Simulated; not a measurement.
**TiO2: density, localisation and related maps**

Input file:

```
crystal:
  lattice:
    - [4.5269788836, 0.0, 0.0]
    - [0.0, 4.7834649394, 0.0]
    - [-0.6986279512, 0.0, 4.6194620541]
  atoms:
    - { symbol: Ti, position: [0.2789943995, 0.0465515612, 0.211222956] }
    - { symbol: Ti, position: [0.7210056005, 0.5465515612, 0.288777044] }
    - { symbol: Ti, position: [0.7210056005, 0.9534484388, 0.788777044] }
    - { symbol: Ti, position: [0.2789943995, 0.4534484388, 0.711222956] }
    - { symbol: O, position: [0.0855917885, 0.3732413161, 0.3028118077] }
    - { symbol: O, position: [0.9144082115, 0.8732413161, 0.1971881923] }
    - { symbol: O, position: [0.9144082115, 0.6267586839, 0.6971881923] }
    - { symbol: O, position: [0.0855917885, 0.1267586839, 0.8028118077] }
    - { symbol: O, position: [0.4338385078, 0.7639177051, 0.4895583137] }
    - { symbol: O, position: [0.5661614922, 0.2639177051, 0.0104416863] }
    - { symbol: O, position: [0.5661614922, 0.2360822949, 0.5104416863] }
    - { symbol: O, position: [0.4338385078, 0.7360822949, 0.9895583137] }
kpoints:
  mp_grid: { grid: [7, 6, 7] }
scf:
  occupations: { method: fermi_dirac, width: 0.02 }
hamiltonian:
  xc: pbe
  pseudopotentials: { kind: paw, frozen_core: stored }
output:
  forces: true
  stress: true
  populations: true
  efg: { quadrupole_moments_barn: { Ti: 0.247, O: -0.02558 } }
  write_density: true
  write_potential: true
  elf: true
  volumetric_format: npy
relax:
  f_tol: 0.02
  max_steps: 60
```

Command:

```sh
dft run input.yaml --threads 4 --pin off --max-ram 8192MiB --backend cpu --events-out ev --progress --plain --runs-dir out
```

Below, planes, directions and counts refer to the conventional cell (a = 4.53 Å, b = 4.78 Å, c = 4.67 Å, α = 90.00°, β = 98.60°, γ = 90.00°).

The fields are those of the relaxed geometry.

Space group P2₁/c; computed pressure about 41 GPa in this cell; computed without spin polarisation.

Level of theory: DFT, PBE, plane-wave PAW, default files, scalar-relativistic, frozen cores.

Core electrons are frozen (PAW), and the valence fields are smoothed inside the atomic spheres.

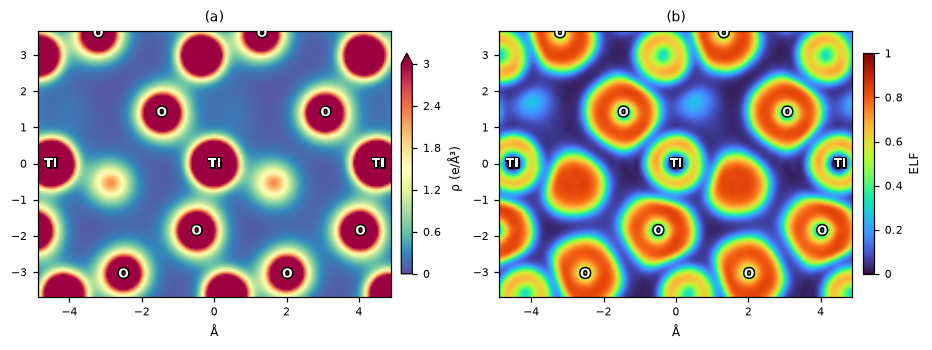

Figure 1. (a) valence pseudo-density; (b) ELF on the (011̄) plane of the conventional cell.

### Describe what can be read from this map.

Atoms in the plane: Ti and O. Atoms just off the plane (Ti, 0.3 Å away and O, 0.6 Å away) can leave unmarked features too. Ti–O (1.93 Å): ρ at the midpoint is about 0.75 e/Å³; the ELF peaks at about 0.85 in the valence shell of O, 0.6 Å from its nucleus, and is about 0.25 at the midpoint; no localised pair shows between them. Ti–O (2.02 Å): ρ at the midpoint is about 0.61 e/Å³; the ELF peaks at about 0.85 in the valence shell of O, 0.6 Å from its nucleus, and is about 0.20 at the midpoint: no localised pair shows between them. Between the atoms the lowest density in this plane is 0.06 e/Å³. The features right at Ti lie inside the PAW spheres, where the map follows smoothed inner orbitals and isn't to be read closely.

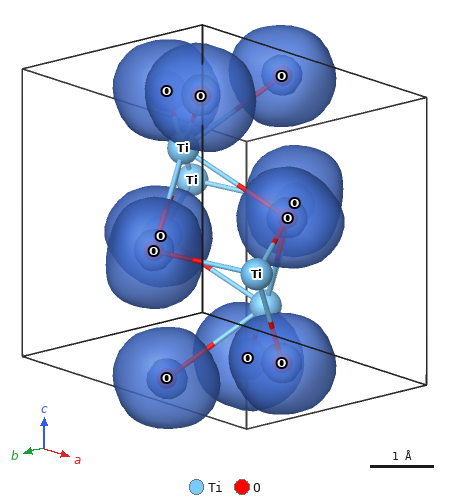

Figure 2. Isosurface of the electron localisation function at 0.65 (blue), seen at an oblique angle. Only the valence region is drawn (cores and ρ < 0.01 e/Å³ removed). Sticks mark near contacts.

### Describe the localisation domains.

The ELF exceeds this value in eight regions wrapped around O (the valence shell of each), counted in one cell of 12 atoms. Regions shared between cells count once. Profiles from the grid: Ti–O (1.84 Å): the ELF peaks at about 0.85 in the valence shell of O, 0.6 Å from its nucleus, and is about 0.25 at the midpoint (no shared electron pair shows on this line). Ti–O (1.89 Å): the ELF peaks at about 0.85 in the valence shell of O, 0.6 Å from its nucleus, and is about 0.25 at the midpoint; no localised pair shows between them.

### Does the calculation make it a metal, or give it a gap?

It is gapped, with a Kohn–Sham gap of 2.5 eV on the k-point mesh, an upper bound to the gap of this method.

Run time: the run behind this (12 atoms in its input) took 27 s of wall time on 4 threads of Intel Xeon 6975P-C (Granite Rapids), with a peak memory of 0.9 GiB. The host was shared, so the time is rough. The program was a development build.
